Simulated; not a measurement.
# Bands of CsCl along high-symmetry lines

CsCl in the cubic space group Pm3̄m; a = 4.123 Å. The bands below were taken from a PBEsol calculation by the program (a plane-wave cutoff of 420 eV and 6 × 6 × 6 k-points). Dots are the computed points. Zero is the top of the valence band.

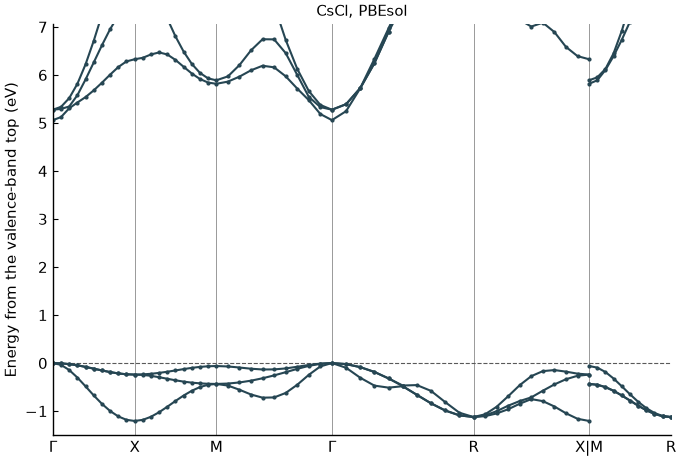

**Where on the path is the highest filled state?** At Γ.

**Where is the bottom of the conduction band?** At Γ.

**Is the gap on this path direct, and how large is it?** Direct, 5.06 eV.

PBEsol as a rule gives too small a gap, so the measured one is probably larger. Spin–orbit coupling isn't included.

The run (SCF, optical response and bands, PBEsol, CsCl, 2 atoms, k-mesh 6×6×6, cutoff 420 eV, dense mesh 8×8×8) took 4.5 s on 4 threads of Intel Xeon Platinum 8375C at 2.90GHz (Ice Lake), shared host.
